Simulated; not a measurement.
**Single-point calculation, with input and output: CH$_{6}$N$_{2}$O$_{2}$**

CH$_{6}$N$_{2}$O$_{2}$, computed with RKS B3LYP-D4/6-31G.

The geometry is the reactant side of a reaction. The reaction was set up to form N5–H6 and H1–N7 and to break H1–O2 and H6–N7 (atoms counted from 1 in the order of the input); sticks are drawn by distance alone. The geometry comes from this level: PBE0-D4/def2-TZVP.

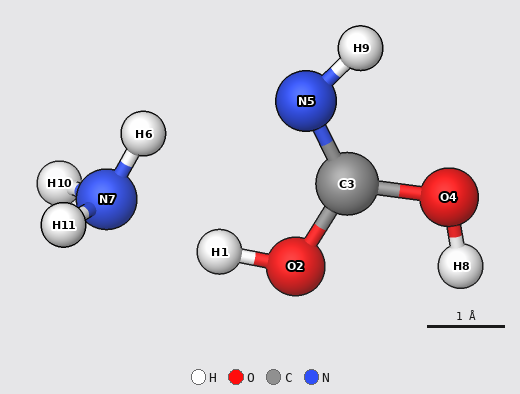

The structure (ball-and-stick view, seen at a tilt; atoms are numbered from 1 in the order of the input). Bond lengths as drawn: C–N 1.27 Å, C–O 1.32 to 1.34 Å, H–N 1.01 to 1.02 Å and H–O 0.96 to 1.02 Å.

**The input**
```yaml
crystal:
  periodic: [false, false, false]
  atoms:
    - {symbol: H, position_ang: [-0.789341, 0.411297, 0.473317]}
    - {symbol: O, position_ang: [-0.244900, 1.193042, 0.116256]}
    - {symbol: C, position_ang: [0.808902, 0.713751, -0.517619]}
    - {symbol: O, position_ang: [1.581788, 1.691474, -1.020723]}
    - {symbol: N, position_ang: [1.067737, -0.522756, -0.641147]}
    - {symbol: H, position_ang: [-0.568499, -1.495325, 0.392451]}
    - {symbol: N, position_ang: [-1.369284, -1.080583, 0.872606]}
    - {symbol: H, position_ang: [1.171871, 2.533991, -0.793024]}
    - {symbol: H, position_ang: [1.925577, -0.652667, -1.164636]}
    - {symbol: H, position_ang: [-1.362523, -1.376124, 1.840075]}
    - {symbol: H, position_ang: [-2.221229, -1.416299, 0.442641]}
basis:
  gaussian: {orbitals: 6-31G}
hamiltonian: {xc: {name: B3LYP}, dispersion: d4}
```

Hardware: 4 threads of Arm Neoverse V1, 23 GiB of memory available, shared host.

Launched with:
```bash
dft run in.yaml --threads 4 --pin off --events-out ev --progress --plain --max-ram 9574MiB
```

**What the program printed**
```
Functional definition: B3LYP
  name "B3LYP"
  cite "Stephens, Devlin, Chabalowski & Frisch, J. Phys. Chem. 98, 11623 (1994) doi:10.1021/j100096a001"
  cite "Becke, Phys. Rev. A 38, 3098 (1988) doi:10.1103/PhysRevA.38.3098"
  cite "Lee, Yang & Parr, Phys. Rev. B 37, 785 (1988) doi:10.1103/PhysRevB.37.785"
  cite "Vosko, Wilk & Nusair, Can. J. Phys. 58, 1200 (1980) doi:10.1139/p80-159"
  parameter a0 = 0.2
  parameter ax = 0.72
  parameter ac = 0.81
  exchange = (1 - a0 - ax)*slater_x + ax*b88_x + a0*exact_x
  correlation = (1 - ac)*vwn_rpa_c + ac*lyp_c
733 factors; integrals over basis functions are off by at most 2.5e-4 eV
mean field evaluation 1: about -8194.2112 eV, gradient 7.9e1 eV
mean field evaluation 2: about -8182.8650 eV, gradient 1.1e2 eV
mean field evaluation 4: about -8205.8847 eV, gradient 4.9e0 eV
mean field evaluation 8: about -8206.1426 eV, gradient 7.3e-1 eV
mean field evaluation 16: about -8206.1442 eV, gradient 9.7e-5 eV
mean field -8206.14418440 eV, -301.5702364524 hartree, gradient 1.1e-5 eV, S^2 0.000000; 0 other end points of the search recorded, 0 dependent functions left out
reference -8206.14437809 eV, -301.5702435702 hartree; 21, 21 occupied and 36, 36 virtual orbitals, 733 factors
Total energy: -8206.39718686 eV, -301.5795341211 hartree
```

**Key numbers**

```json
{"quantity": "outcome", "value": "converged"}
{"quantity": "total energy", "value": "−8206.3972 eV"}
{"quantity": "mean-field energy", "value": "−8206.1444 eV"}
{"quantity": "dispersion energy", "value": "−0.2528 eV"}
{"quantity": "SCF solution under orbital rotations", "value": "stable"}
{"quantity": "wall time", "value": "0.7 s (CPU time 2.4 s)"}
{"quantity": "peak memory", "value": "0.5 GiB"}
```
